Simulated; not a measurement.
**ZnS: how the settings move a relaxation**

Aim: see which settings change the result for ZnS, by how much, and at what cost.

Computed with an electronic-structure code (reference: DFT, PBEsol, PAW with the program's default frozen-core files, scalar-relativistic; relaxation of atoms, unless a step's input says otherwise).

## (1) The starting structure

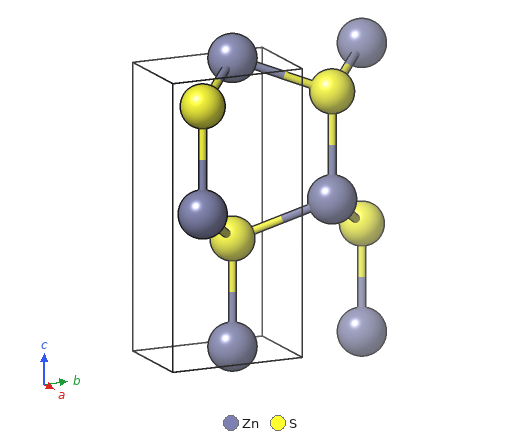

Start, viewed slightly off an axis; zinc blue, sulfur yellow. 1×2×1 cells are drawn.

Coordinates:

```xyz
4
Lattice="3.7626 0.0000 0.0000 -1.8813 3.2585 0.0000 0.0000 0.0000 6.1778" Properties=species:S:1:pos:R:3 pbc="T T T"
Zn    0.0000    2.1723    0.0336
Zn    1.8813    1.0862    3.1225
S     0.0000    2.1723    2.3448
S     1.8813    1.0862    5.4337
```

## (2) Baseline

Input file input.yaml:

```yaml
crystal:
  lattice:
    - [3.76257489726, 0.0, 0.0]
    - [-1.88128744863, 3.25848544466, 0.0]
    - [0.0, 0.0, 6.17775988268]
  atoms:
    - { symbol: Zn, position: [0.333333333333, 0.666666666667, 0.005442363963] }
    - { symbol: Zn, position: [0.666666666667, 0.333333333333, 0.505442363963] }
    - { symbol: S, position: [0.333333333333, 0.666666666667, 0.379557636037] }
    - { symbol: S, position: [0.666666666667, 0.333333333333, 0.879557636037] }
kpoints:
  mp_grid: { grid: [6, 6, 4] }
scf:
  occupations: { method: fixed }
hamiltonian:
  xc: pbesol
  pseudopotentials: { kind: paw }
relax:
  f_tol: 0.002
  max_steps: 80
output:
  forces: true
  stress: true
  write_density: true
  write_potential: true
  elf: true
  volumetric_format: npy
```

Started as:

```sh
> dft run input.yaml --threads 1 --pin off --max-ram 3072MiB --backend cpu --events-out ev --progress --plain --runs-dir out
```

Excerpt of the output:

```text
[...]
Basis set: ecut = 420 eV, 1509 PW (Γ), exchange–correlation on 54×54×90 points (8 copies of the dense FFT grid, shifted against one another)
[...]
k-points: 21 of 144 (time reversal used)
[...]
SCF iter   1: F=—  HF=-8334.870064 eV  |F-HF|=—  |Δ(HF+E_count)|=         —  Δρ=5.41e-3  dr2=2.43e-2  ethr=1.77e-3  ⟨swp⟩=4.9  Hψ=1971  notcnv=0  defer=39
preconditioner: auto → Resta (q_TF=auto, 2.410 Å⁻¹)  ε∞=6.7  [insulator: Δε(μ)=2.172 eV  Ē_g=10.715 eV  n_scr=22 (ndim 8)  ℏωp=25.6 eV  f_vac=0.034  ε∞_Penn≈6.7]
SCF iter   2: F=—  HF=-8334.863848 eV  |F-HF|=—  |Δ(HF+E_count)|=   6.22e-3  Δρ=2.01e-3  dr2=5.18e-3  ethr=6.76e-5  ⟨swp⟩=2.6  Hψ=999  notcnv=0  defer=40
[...]
relax step   1: F+E_penalty+E_count = -8334.86242602 eV  Δ(F+E_penalty+E_count) = +0.000e0 eV  max|allowed force component| = 5.459e-3 eV/Å  Δτ_max = 0.0000 Å  (7 SCF iters, dr2 threshold 1.00e-7 eV, accepted)
[...]
relax step   2: F+E_penalty+E_count = -8334.86242851 eV  Δ(F+E_penalty+E_count) = -2.481e-6 eV  max|allowed force component| = 3.730e-3 eV/Å  Δτ_max = 0.0001 Å  (4 SCF iters, accepted)
[...]
SCF iter   3: F=—  HF=-8334.862431 eV  |F-HF|=—  |Δ(HF+E_count)|=   1.63e-8  Δρ=3.75e-6  dr2=6.88e-9  ethr=2.53e-10  ⟨swp⟩=2.0  Hψ=774  notcnv=0
SCF iter   4: F=-8334.862431 eV  HF=-8334.862431 eV  |F-HF|=1.47e-9  |Δ(HF+E_count)|=   2.32e-9  Δρ=1.75e-6  dr2=1.85e-9  ethr=1.11e-11  ⟨swp⟩=7.0  Hψ=2696  notcnv=0
[...]
relax step   3: F+E_penalty+E_count = -8334.86243068 eV  Δ(F+E_penalty+E_count) = -2.175e-6 eV  max|allowed force component| = 7.002e-6 eV/Å  Δτ_max = 0.0003 Å  (4 SCF iters, accepted)
[...]
SCF converged after 4 iterations
Free energy (F): -8334.862431 eV
[...]
E sigma→0 (E₀):  -8334.862431 eV
Fermi energy:    6.254819 eV
[...]
  P = ⅓ Tr σ = 1.2477 GPa (12.477 kbar)
[...]
--- Relaxed structure (3 steps of the walk, 3 accepted, 0 SCFs on fresh bases) ---
[...]
```

It took 9.2 s on 1 thread of Arm Neoverse V1, shared host; peak memory 0.33 GiB.

## (3) Changing settings: xc lda

input.yaml, as its differences from that of step 2:

```diff
@@ -15,3 +15,3 @@
 hamiltonian:
-  xc: pbesol
+  xc: lda
   pseudopotentials: { kind: paw }
```

Started as:

```sh
> dft run input.yaml --threads 1 --pin off --max-ram 3072MiB --backend cpu --events-out ev --progress --plain --runs-dir out
```

What it wrote:

```text
Warning: output.stress: scf.convergence.dr2_threshold = 4e-9 eV (the default of a walk held to its f_tol) is looser than the 4e-10 eV advised for a printed stress (1e-10 eV for each atom of the cell: 4). What an SCF threshold leaves in a stress goes as its square root, and in the free energy as the threshold itself, and one threshold admits the most on a small cell: of the crystals measured, under no hybrid functional and no lock of the moments, on runs that ended without the residual-converged pass, on stresses that held no estimate of that error, the worst erred by over 100 MPa in a component at 1e-7 eV an atom and by under 5 at 1e-10. Every solve of this run answers to scf.convergence.dr2_threshold, and the tensor of one is reported: a single SCF on the reported geometry and on this run's grids (its basis.xc_grid and basis.ecutrho_ratio typed), with scf.convergence.dr2_threshold at 4e-10 eV or tighter, prints it and tightens no other solve. Else set scf.convergence.dr2_threshold to 4e-10 eV or tighter. The threshold is an SCF's pass mark: one that does not reach it within its budget of iterations ends unconverged, or closes short of it on a stop that the run arms, and scf.convergence.dr2_threshold's page says what that costs each kind of run
Engine: dft
Pseudopotentials: kind: paw
Pseudopotential: Zn, paw, valence charge 12, recommended cutoff 420 eV (normal), Zn.paw
Pseudopotential: S, paw, valence charge 6, recommended cutoff 420 eV (normal), S.paw
Functional definition: SPW92
  exchange = slater_x
  correlation = pw_c
Crystal: 4 atoms, lattice volume = 75.741 Å³
Basis set: ecut = 420 eV, 1509 PW (Γ)
Bands: 22, of which v1, the nominal top of the filled ones, is band 18 counted from 1 (17 counted from 0)
Symmetry: 12 space group operations
Space group: P63mc (ITA 186), of the structure as read, at distance tolerance 4.2e-5 Å
k-points: 21 of 144 (time reversal used)
Non-local potential: Zn, projectors of the file, l = 0: 2, l = 1: 2, l = 2: 3, l = 3: 1
Non-local potential: S, projectors of the file, l = 0: 2, l = 1: 2, l = 2: 2
PAW form: soft (Blöchl's): semilocal exchange-correlation on the pseudo side does not see the compensation charge
PAW frozen core: Zn, regenerated for the run's functional, and the local potential with it (the file was generated under x = pbe(κ = 0.804, μ = 0.2195149727645171), c = pbe(β = 0.06672455060314922))
PAW frozen core: S, regenerated for the run's functional, and the local potential with it (the file was generated under x = pbe(κ = 0.804, μ = 0.2195149727645171), c = pbe(β = 0.06672455060314922))
PAW one-centre angular grid: Zn, 590 points (default); XC on 64 Gauss nodes
PAW one-centre angular grid: S, 110 points (default); XC on 64 Gauss nodes
Initial density: superposition of atomic densities (neutral atoms: chi_scale 0, normalization atom), corrected by the library's trained network
Initial wavefunctions: pseudopotential atomic-orbital guess
Functional: x = slater, c = lda
SCF iter   1: F=—  HF=-8234.865906 eV  |F-HF|=—  |Δ(HF+E_count)|=         —  Δρ=6.98e-3  dr2=3.22e-2  ethr=1.77e-3  ⟨swp⟩=5.0  Hψ=1997  notcnv=0  defer=39
preconditioner: auto → Resta (q_TF=auto, 2.410 Å⁻¹)  ε∞=6.7  [insulator: Δε(μ)=2.046 eV  Ē_g=10.732 eV  n_scr=22 (ndim 8)  ℏωp=25.6 eV  f_vac=0.034  ε∞_Penn≈6.7]
SCF iter   2: F=—  HF=-8234.857742 eV  |F-HF|=—  |Δ(HF+E_count)|=   8.16e-3  Δρ=3.19e-3  dr2=8.46e-3  ethr=8.95e-5  ⟨swp⟩=3.0  Hψ=1018  notcnv=0  defer=40
SCF iter   3: F=—  HF=-8234.856045 eV  |F-HF|=—  |Δ(HF+E_count)|=   1.70e-3  Δρ=2.24e-3  dr2=1.92e-3  ethr=2.35e-5  ⟨swp⟩=2.0  Hψ=841  notcnv=0  defer=40
SCF iter   4: F=—  HF=-8234.855016 eV  |F-HF|=—  |Δ(HF+E_count)|=   1.03e-3  Δρ=4.42e-4  dr2=1.08e-4  ethr=5.33e-6  ⟨swp⟩=2.0  Hψ=842  notcnv=0  defer=40
SCF iter   5: F=—  HF=-8234.855015 eV  |F-HF|=—  |Δ(HF+E_count)|=   1.80e-6  Δρ=8.14e-5  dr2=8.35e-6  ethr=3.00e-7  ⟨swp⟩=2.6  Hψ=834  notcnv=0
SCF iter   6: F=—  HF=-8234.855019 eV  |F-HF|=—  |Δ(HF+E_count)|=   4.24e-6  Δρ=3.80e-5  dr2=9.83e-7  ethr=2.32e-8  ⟨swp⟩=2.2  Hψ=825  notcnv=0
SCF iter   7: F=-8234.855019 eV  HF=-8234.855019 eV  |F-HF|=4.21e-9  |Δ(HF+E_count)|=   9.26e-8  Δρ=4.79e-6  dr2=2.30e-8  ethr=2.78e-10  ⟨swp⟩=6.0  Hψ=3171  notcnv=0
SCF 1 converged in 7 iterations: F = -8234.855019 eV  dr2 = 2.30e-8
relax step   1: F+E_penalty+E_count = -8234.85501889 eV  Δ(F+E_penalty+E_count) = +0.000e0 eV  max|allowed force component| = 2.088e-3 eV/Å  Δτ_max = 0.0000 Å  (7 SCF iters, dr2 threshold 1.00e-7 eV, accepted)
Initial density: handed on by an earlier stage of this run
Initial wavefunctions: those handed on with the density
iter 1 solved again at ethr=7.80e-11 eV; its pass at ethr=3.10e-3 eV (dr2=2.81e-8 eV) is discarded
SCF iter   1: F=—  HF=-8234.855019 eV  |F-HF|=—  |Δ(HF+E_count)|=         —  Δρ=6.51e-6  dr2=3.29e-8  ethr=7.80e-11  ⟨swp⟩=2.0  Hψ=1852  notcnv=0
preconditioner: auto → Resta (q_TF=auto, 2.410 Å⁻¹)  ε∞=6.7  [insulator: Δε(μ)=2.108 eV  Ē_g=10.746 eV  n_scr=22 (ndim 8)  ℏωp=25.6 eV  f_vac=0.028  ε∞_Penn≈6.7]
SCF iter   2: F=—  HF=-8234.855019 eV  |F-HF|=—  |Δ(HF+E_count)|=  3.44e-10  Δρ=3.71e-6  dr2=1.25e-8  ethr=7.80e-11  ⟨swp⟩=1.1  Hψ=494  notcnv=0
SCF iter   3: F=-8234.855019 eV  HF=-8234.855019 eV  |F-HF|=8.91e-11  |Δ(HF+E_count)|=   2.34e-9  Δρ=8.11e-7  dr2=9.32e-10  ethr=1.11e-11  ⟨swp⟩=5.0  Hψ=2695  notcnv=0
SCF 2 converged in 3 iterations: F = -8234.855019 eV  dr2 = 9.32e-10
relax step   2: F+E_penalty+E_count = -8234.85501925 eV  Δ(F+E_penalty+E_count) = -3.656e-7 eV  max|allowed force component| = 1.449e-3 eV/Å  Δτ_max = 0.0001 Å  (3 SCF iters, accepted)
NSCF: frozen V_eff on 21 k-points
the band table was solved once a step of the walk had ended and its energy, with any forces and stress, was formed, with the checks that follow a solve (2009 applications of the Hamiltonian). They found nothing against the state; the energy, forces and stress were not computed again (output.eigenvalues in the input reference)
SCF converged after 3 iterations
Free energy (F): -8234.855019 eV
Harris-Foulkes:  -8234.855019 eV  (|F-HF|=8.91e-11)
Internal energy: -8234.855019 eV  (E = F + TS)
E sigma→0 (E₀):  -8234.855019 eV
Fermi energy:    6.074715 eV
--- Per-component energies (eV) ---
  E_band       = 10.879232
  E_kinetic    = 479.527323
  E_local      = -4044.110545  (includes V_loc(G=0)·N_el)
  E_nonlocal   = 1292.238731
  E_hartree    = 1686.835952
  E_xc         = -464.565570
  E_vxc        = -283.840859  (∫ρ·V_xc dr)
  E_paw        = -4649.929850  (= ΣΔE_a)
  E_vpaw       = -806.607598  (= ΣTr[D̂ρ^β])
  E_aug_tail   = -0.000734  (compensation charges beyond the density's cutoff)
  E_ewald      = -2538.271004
  E_core_change = 3.420678  (= ΣΔE_core)
  E_smearing   = -0.000000  (= −TS)
  E_closure    = 0.000000  (closes the sum)
  Σ components = -8234.855019   (vs F -8234.855019, Δ=0.00e0)
--- Forces (eV/Å), atoms counted from 1 ---
  atom   1  Zn     0.00000000    -0.00000000     0.00144846
  atom   2  Zn     0.00000000     0.00000000     0.00144846
  atom   3  S      0.00000000    -0.00000000    -0.00144872
  atom   4  S     -0.00000000     0.00000000    -0.00144872
  max |Σ_I F_I| component: 5.21e-7 eV/Å
--- Stress (GPa, compression-positive) ---
       -1.513768       0.000000      -0.000000
        0.000000      -1.513768       0.000000
       -0.000000       0.000000      -1.545758
  P = ⅓ Tr σ = -1.5244 GPa (-15.244 kbar)
--- Band table (eV; the first three rows and the last of 21) ---
  k-point 0: bands = ["-7.3765", "-6.3449", "-0.5940", "-0.5765", "-0.5765", "-0.4901", "-0.4901", "-0.1101", "-0.1101", "-0.0245", "-0.0245", "0.1310", "0.3965", "5.1138", "5.1138", "5.9797", "6.0747", "6.0747", "8.1823", "9.0280", "12.1790", "12.1790"]
  k-point 1: bands = ["-7.2475", "-6.5233", "-0.6040", "-0.5680", "-0.5680", "-0.5072", "-0.5072", "-0.3687", "-0.0943", "-0.0943", "-0.0336", "-0.0336", "1.4334", "4.8106", "5.2432", "5.2432", "5.9210", "5.9210", "9.1155", "9.1842", "12.1294", "12.2793"]
  k-point 2: bands = ["-6.9095", "-6.9095", "-0.5801", "-0.5801", "-0.5418", "-0.5418", "-0.5418", "-0.5418", "-0.0606", "-0.0606", "-0.0606", "-0.0606", "3.0325", "3.0325", "5.5699", "5.5699", "5.5699", "5.5699", "9.5183", "9.5183", "12.6536", "12.6536"]
  k-point 20: bands = ["-6.0681", "-6.0681", "-0.4581", "-0.4581", "-0.4136", "-0.4136", "-0.1868", "-0.1868", "-0.1104", "-0.1104", "0.3063", "0.3063", "1.0485", "1.0485", "2.7837", "2.7837", "4.6154", "4.6154", "10.4191", "10.4191", "12.1758", "12.1758"]
--- Relaxed structure (2 steps of the walk, 2 accepted, 0 SCFs on fresh bases) ---
  F+E_penalty+E_count = -8234.85501925 eV   max|allowed force component| = 1.449e-3 eV/Å
  atoms:
    - { symbol: Zn, position: [0.33333333333333337, 0.6666666666666667, 0.005450686377535481] }
    - { symbol: Zn, position: [0.6666666666666667, 0.33333333333333337, 0.5054506863775355] }
    - { symbol: S, position: [0.33333333333333337, 0.6666666666666667, 0.3795493136224645] }
    - { symbol: S, position: [0.6666666666666667, 0.33333333333333337, 0.8795493136224646] }
```

Run time: 6.6 s. Hardware: 1 thread of Arm Neoverse V1, shared host; peak memory 0.31 GiB.

After a change of functional the difference of the totals has no physical meaning; the pressure goes from 1.2 to -1.5 GPa and the gap on the mesh goes from 2.22 to 2.11 eV.

## (4) All runs together

| run | ending | energy change | pressure (GPa) | gap (eV) | force (eV/Å) | cycles | time |
| --- | --- | --- | --- | --- | --- | --- | --- |
| reference | converged | - | 1.2 | 2.22 | 0.00 | 15 | 9.2 s |
| 1: xc lda | converged | not comparable | -1.5 | 2.11 | 0.00 | 10 | 6.6 s |

What this shows: A change of functional puts the total energy on another scale; the pressure goes from 1.2 to -1.5 GPa and the gap on the mesh goes from 2.22 to 2.11 eV.

The gaps are Kohn-Sham values of a semilocal functional, not quasiparticle or optical gaps. Such gaps usually fall short of the measured ones.
